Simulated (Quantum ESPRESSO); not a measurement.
Relaxation of cell and atoms of AlCo (part 1 of 3)

The run: relaxation of cell and atoms of AlCo (2 atoms in the cell). Method and program: Kohn-Sham DFT of a periodic cell, PBEsol, DFT+U, GBRV 1.5 PBEsol, spin-polarised (Quantum ESPRESSO 7.5).

The structure derives from a Materials Project entry.

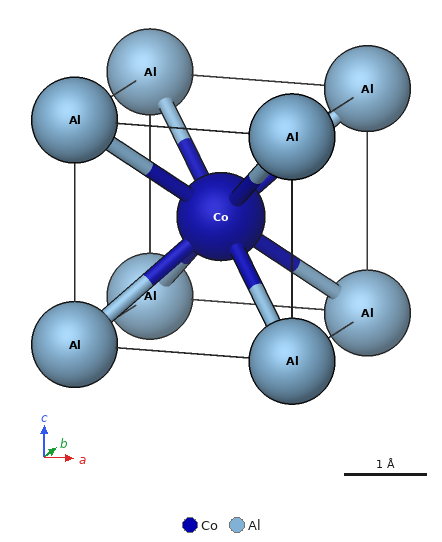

Fig. 1: The structure as given in the input (ball-and-stick view of the cell of the calculation, seen slightly off an axis). An atom can appear more than once, as a periodic image. Near neighbours in the periodic cell (some may lie outside the picture): Co has 8 Al at 2.44 Å; Al has 8 Co at 2.44 Å.

**Input file**
```
&CONTROL
  calculation = 'vc-relax'
  prefix = 'pwscf'
  outdir = './tmp'
  pseudo_dir = './pseudo'
  tprnfor = .true.
  tstress = .true.
  disk_io = 'low'
  nstep = 40
  forc_conv_thr = 0.0004
  etot_conv_thr = 1d-05
/
&SYSTEM
  ibrav = 0
  nat = 2
  ntyp = 2
  ecutwfc = 56
  ecutrho = 448
  nbnd = 19
  occupations = 'smearing'
  smearing = 'fd'
  degauss = 0.00367493
  nspin = 2
  starting_magnetization(1) = 0.1176
  starting_magnetization(2) = 0
/
&ELECTRONS
  conv_thr = 4d-10
  electron_maxstep = 120
  mixing_beta = 0.3
/
&IONS
  ion_dynamics = 'bfgs'
/
&CELL
  cell_dynamics = 'bfgs'
  press = 0
  press_conv_thr = 0.3
/
ATOMIC_SPECIES
Co    58.9332 co_pbesol_v1.2.uspp.F.UPF
Al    26.9815 al_pbesol_v1.uspp.F.UPF
CELL_PARAMETERS angstrom
   2.8194032100    0.0000000000    0.0000000000
   0.0000000000    2.8194032100    0.0000000000
   0.0000000000    0.0000000000    2.8194032100
ATOMIC_POSITIONS angstrom
Co     1.4097016050    1.4097016050    1.4097016050
Al     0.0000000000    0.0000000000    0.0000000000
K_POINTS automatic
9 9 9 0 0 0
HUBBARD {atomic}
U Co-3d 3.0
```

Run on 2 threads of Intel Xeon (Granite Rapids), 128 GiB of memory available, shared host.

Run as:
```bash
OMP_NUM_THREADS=1 mpirun -n 2 pw.x -nk 2 -in pw.in > pw.out
```

**The program's output**
```
This program is part of the open-source Quantum ESPRESSO suite
     for quantum simulation of materials; please cite
         "P. Giannozzi et al., J. Phys.:Condens. Matter 21 395502 (2009);
         "P. Giannozzi et al., J. Phys.:Condens. Matter 29 465901 (2017);
         "P. Giannozzi et al., J. Chem. Phys. 152 154105 (2020);
          URL
     in publications or presentations arising from this work. More details at

     Message from routine setup:
     using ibrav=0 with symmetry is DISCOURAGED, use correct ibrav instead

     K-points division:     npool     =       2
     Subspace diagonalization in iterative solution of the eigenvalue problem:
     a serial algorithm will be used

     G-vector sticks info
     --------------------
     sticks:   dense  smooth     PW     G-vecs:    dense   smooth      PW
     Sum        1005     505    161                24207     8601    1503

     Using Slab Decomposition

     bravais-lattice index     =            0
     lattice parameter (alat)  =       5.3279  a.u.
     unit-cell volume          =     151.2405 (a.u.)^3
     number of atoms/cell      =            2
     number of atomic types    =            2
     number of electrons       =        20.00
     number of Kohn-Sham states=           19
     kinetic-energy cutoff     =      56.0000  Ry
     charge density cutoff     =     448.0000  Ry
     scf convergence threshold =      4.0E-10
     mixing beta               =       0.3000
     number of iterations used =            8  plain     mixing
     energy convergence thresh.=      1.0E-05
     force convergence thresh. =      4.0E-04
     press convergence thresh. =      3.0E-01
     Exchange-correlation= SLA  PW   PSX  PSC
                           (   1   4  10   8   0   0   0)
     nstep                     =           40

     Hubbard projectors: atomic
     Hubbard parameters of DFT+U (Dudarev formulation) in eV:
     U(Co-3d) =  3.0000

     Internal variables: lda_plus_u =T, lda_plus_u_kind = 0

     Internal variables: orbital_resolved =F, hub_pot_fix =F, apply_U = F

     celldm(1)=   5.327900  celldm(2)=   0.000000  celldm(3)=   0.000000
     celldm(4)=   0.000000  celldm(5)=   0.000000  celldm(6)=   0.000000

     crystal axes: (cart. coord. in units of alat)
               a(1) = (   1.000000   0.000000   0.000000 )
               a(2) = (   0.000000   1.000000   0.000000 )
               a(3) = (   0.000000   0.000000   1.000000 )

     reciprocal axes: (cart. coord. in units 2 pi/alat)
               b(1) = (  1.000000  0.000000  0.000000 )
               b(2) = (  0.000000  1.000000  0.000000 )
               b(3) = (  0.000000  0.000000  1.000000 )

     PseudoPot. # 1 for Co read from file:
     co_pbesol_v1.2.uspp.F.UPF
     Pseudo is Ultrasoft + core correction, Zval = 17.0
     Generated by new atomic code, or converted to UPF format
     Using radial grid of  863 points,  6 beta functions with:
                l(1) =   0
                l(2) =   0
                l(3) =   1
                l(4) =   1
                l(5) =   2
                l(6) =   2
     Q(r) pseudized with  8 coefficients,  rinner =    1.200   1.200   1.200
                                                       1.200   1.200

     PseudoPot. # 2 for Al read from file:
     al_pbesol_v1.uspp.F.UPF
     Pseudo is Ultrasoft + core correction, Zval =  3.0
     Generated by new atomic code, or converted to UPF format
     Using radial grid of  893 points,  3 beta functions with:
                l(1) =   0
                l(2) =   1
                l(3) =   2
     Q(r) pseudized with  8 coefficients,  rinner =    0.900   0.900   0.900
                                                       0.900   0.900

     atomic species   valence    mass     pseudopotential
     Co               17.00    58.93320     Co( 1.00)
     Al                3.00    26.98150     Al( 1.00)

     Starting magnetic structure
     atomic species   magnetization
     Co              0.118
     Al              0.000

     48 Sym. Ops., with inversion, found

   Cartesian axes

     site n.     atom                  positions (alat units)
         1        Co     tau(   1) = (   0.5000000   0.5000000   0.5000000  )
         2        Al     tau(   2) = (   0.0000000   0.0000000   0.0000000  )

     number of k points=    35  Fermi-Dirac smearing, width (Ry)=  0.0037
                       cart. coord. in units 2pi/alat
        k(    1) = (   0.0000000   0.0000000   0.0000000), wk =   0.0013717
        k(    2) = (   0.0000000   0.0000000   0.1111111), wk =   0.0082305
        k(    3) = (   0.0000000   0.0000000   0.2222222), wk =   0.0082305
        k(    4) = (   0.0000000   0.0000000   0.3333333), wk =   0.0082305
        k(    5) = (   0.0000000   0.0000000   0.4444444), wk =   0.0082305
        k(    6) = (   0.0000000   0.1111111   0.1111111), wk =   0.0164609
        k(    7) = (   0.0000000   0.1111111   0.2222222), wk =   0.0329218
        k(    8) = (   0.0000000   0.1111111   0.3333333), wk =   0.0329218
        k(    9) = (   0.0000000   0.1111111   0.4444444), wk =   0.0329218
        k(   10) = (   0.0000000   0.2222222   0.2222222), wk =   0.0164609
        k(   11) = (   0.0000000   0.2222222   0.3333333), wk =   0.0329218
        k(   12) = (   0.0000000   0.2222222   0.4444444), wk =   0.0329218
        k(   13) = (   0.0000000   0.3333333   0.3333333), wk =   0.0164609
        k(   14) = (   0.0000000   0.3333333   0.4444444), wk =   0.0329218
        k(   15) = (   0.0000000   0.4444444   0.4444444), wk =   0.0164609
        k(   16) = (   0.1111111   0.1111111   0.1111111), wk =   0.0109739
        k(   17) = (   0.1111111   0.1111111   0.2222222), wk =   0.0329218
        k(   18) = (   0.1111111   0.1111111   0.3333333), wk =   0.0329218
        k(   19) = (   0.1111111   0.1111111   0.4444444), wk =   0.0329218
        k(   20) = (   0.1111111   0.2222222   0.2222222), wk =   0.0329218
        k(   21) = (   0.1111111   0.2222222   0.3333333), wk =   0.0658436
        k(   22) = (   0.1111111   0.2222222   0.4444444), wk =   0.0658436
        k(   23) = (   0.1111111   0.3333333   0.3333333), wk =   0.0329218
        k(   24) = (   0.1111111   0.3333333   0.4444444), wk =   0.0658436
        k(   25) = (   0.1111111   0.4444444   0.4444444), wk =   0.0329218
        k(   26) = (   0.2222222   0.2222222   0.2222222), wk =   0.0109739
        k(   27) = (   0.2222222   0.2222222   0.3333333), wk =   0.0329218
        k(   28) = (   0.2222222   0.2222222   0.4444444), wk =   0.0329218
        k(   29) = (   0.2222222   0.3333333   0.3333333), wk =   0.0329218
        k(   30) = (   0.2222222   0.3333333   0.4444444), wk =   0.0658436
        k(   31) = (   0.2222222   0.4444444   0.4444444), wk =   0.0329218
        k(   32) = (   0.3333333   0.3333333   0.3333333), wk =   0.0109739
        k(   33) = (   0.3333333   0.3333333   0.4444444), wk =   0.0329218
        k(   34) = (   0.3333333   0.4444444   0.4444444), wk =   0.0329218
        k(   35) = (   0.4444444   0.4444444   0.4444444), wk =   0.0109739

     Dense  grid:    24207 G-vectors     FFT dimensions: (  36,  36,  36)

     Smooth grid:     8601 G-vectors     FFT dimensions: (  25,  25,  25)

     Check: negative core charge=   -0.000014
     Generating pointlists ...
     new r_m :   0.3572 (alat units)  1.9033 (a.u.) for type    1
     new r_m :   0.3572 (alat units)  1.9033 (a.u.) for type    2

     Initial potential from superposition of free atoms

     starting charge      18.9976, renormalised to      20.0000

     STARTING HUBBARD OCCUPATIONS:

     =================== HUBBARD OCCUPATIONS ===================
     ------------------------ ATOM    1 ------------------------
     Tr[ns(  1)] (up, down, total) =   5.00000  2.00000  7.00000
     Atomic magnetic moment for atom   1 =   3.00000
     SPIN  1
     eigenvalues:
       1.000  1.000  1.000  1.000  1.000
     eigenvectors (columns):
       1.000  0.000  0.000  0.000  0.000
       0.000  1.000  0.000  0.000  0.000
       0.000  0.000  1.000  0.000  0.000
       0.000  0.000  0.000  1.000  0.000
       0.000  0.000  0.000  0.000  1.000
     occupation matrix ns (before diag.):
       1.000  0.000  0.000  0.000  0.000
       0.000  1.000  0.000  0.000  0.000
       0.000  0.000  1.000  0.000  0.000
       0.000  0.000  0.000  1.000  0.000
       0.000  0.000  0.000  0.000  1.000
     SPIN  2
     eigenvalues:
       0.400  0.400  0.400  0.400  0.400
     eigenvectors (columns):
       1.000  0.000  0.000  0.000  0.000
       0.000  1.000  0.000  0.000  0.000
       0.000  0.000  1.000  0.000  0.000
       0.000  0.000  0.000  1.000  0.000
       0.000  0.000  0.000  0.000  1.000
     occupation matrix ns (before diag.):
       0.400  0.000  0.000  0.000  0.000
       0.000  0.400  0.000  0.000  0.000
       0.000  0.000  0.400  0.000  0.000
       0.000  0.000  0.000  0.400  0.000
       0.000  0.000  0.000  0.000  0.400

     Number of occupied Hubbard levels =    7.0000

     Atomic wfc used for Hubbard projectors are NOT orthogonalized

     Starting wfcs are   17 randomized atomic wfcs +    2 random wfcs

     Self-consistent Calculation

     iteration #  1     ecut=    56.00 Ry     beta= 0.30
     Davidson diagonalization with overlap
     ethr =  1.00E-02,  avg # of iterations =  5.7

     =================== HUBBARD OCCUPATIONS ===================
     ------------------------ ATOM    1 ------------------------
     Tr[ns(  1)] (up, down, total) =   2.90459  1.83718  4.74177
     Atomic magnetic moment for atom   1 =   1.06740
     SPIN  1
     eigenvalues:
       0.463  0.463  0.659  0.659  0.659
     eigenvectors (columns):
       0.738  0.674 -0.000 -0.000  0.000
       0.000 -0.000  0.308 -0.645 -0.699
       0.000 -0.000  0.417 -0.569  0.709
      -0.674  0.738  0.000  0.000 -0.000
      -0.000  0.000 -0.855 -0.510  0.094
     occupation matrix ns (before diag.):
       0.463 -0.000  0.000  0.000  0.000
      -0.000  0.659 -0.000  0.000  0.000
       0.000 -0.000  0.659  0.000  0.000
       0.000  0.000  0.000  0.463 -0.000
       0.000  0.000  0.000 -0.000  0.659
     SPIN  2
     eigenvalues:
       0.297  0.297  0.414  0.414  0.414
     eigenvectors (columns):
      -0.328 -0.945 -0.000  0.000  0.000
      -0.000 -0.000  0.296  0.632 -0.716
      -0.000  0.000  0.403  0.597  0.694
       0.945 -0.328  0.000 -0.000 -0.000
       0.000  0.000 -0.866  0.494  0.078
     occupation matrix ns (before diag.):
       0.297 -0.000  0.000  0.000  0.000
      -0.000  0.414 -0.000  0.000  0.000
       0.000 -0.000  0.414  0.000  0.000
       0.000  0.000  0.000  0.297 -0.000
       0.000  0.000  0.000 -0.000  0.414

     Number of occupied Hubbard levels =    4.7418

     total energy              =    -299.93869683 Ry
     estimated scf accuracy    <      15.02682154 Ry

     total magnetization       =     0.62 Bohr mag/cell
     absolute magnetization    =     1.25 Bohr mag/cell

     iteration #  2     ecut=    56.00 Ry     beta= 0.30
     Davidson diagonalization with overlap
     ethr =  1.00E-02,  avg # of iterations =  3.0

     total energy              =    -303.96175849 Ry
     estimated scf accuracy    <      10.58578393 Ry

     total magnetization       =     0.05 Bohr mag/cell
     absolute magnetization    =     0.14 Bohr mag/cell

     iteration #  3     ecut=    56.00 Ry     beta= 0.30
     Davidson diagonalization with overlap
     ethr =  1.00E-02,  avg # of iterations =  2.0

     total energy              =    -304.81732258 Ry
     estimated scf accuracy    <       0.36595461 Ry

     total magnetization       =     0.56 Bohr mag/cell
     absolute magnetization    =     0.90 Bohr mag/cell

     iteration #  4     ecut=    56.00 Ry     beta= 0.30
     Davidson diagonalization with overlap
     ethr =  1.83E-03,  avg # of iterations =  1.1

     total energy              =    -304.88457343 Ry
     estimated scf accuracy    <       0.10465524 Ry

     total magnetization       =     0.53 Bohr mag/cell
     absolute magnetization    =     0.91 Bohr mag/cell

     iteration #  5     ecut=    56.00 Ry     beta= 0.30
     Davidson diagonalization with overlap
     ethr =  5.23E-04,  avg # of iterations =  1.4

     total energy              =    -304.87739697 Ry
     estimated scf accuracy    <       0.04198351 Ry

     total magnetization       =     0.37 Bohr mag/cell
     absolute magnetization    =     0.71 Bohr mag/cell

     iteration #  6     ecut=    56.00 Ry     beta= 0.30
     Davidson diagonalization with overlap
     ethr =  2.10E-04,  avg # of iterations =  2.3

     total energy              =    -304.89990797 Ry
     estimated scf accuracy    <       0.04406790 Ry

     total magnetization       =     0.27 Bohr mag/cell
     absolute magnetization    =     0.66 Bohr mag/cell

     iteration #  7     ecut=    56.00 Ry     beta= 0.30
     Davidson diagonalization with overlap
     ethr =  2.10E-04,  avg # of iterations =  1.0

     total energy              =    -304.88010100 Ry
     estimated scf accuracy    <       0.09177830 Ry

     total magnetization       =     0.24 Bohr mag/cell
     absolute magnetization    =     0.60 Bohr mag/cell

     iteration #  8     ecut=    56.00 Ry     beta= 0.30
     Davidson diagonalization with overlap
     ethr =  2.10E-04,  avg # of iterations =  1.3
```

Run time: the PBEsol+U cell relaxation behind this (2 atoms in its input) took 38 s of wall time on 2 MPI ranks of Intel Xeon 6975P-C (Granite Rapids). The machine was shared with other jobs, which can slow a run.
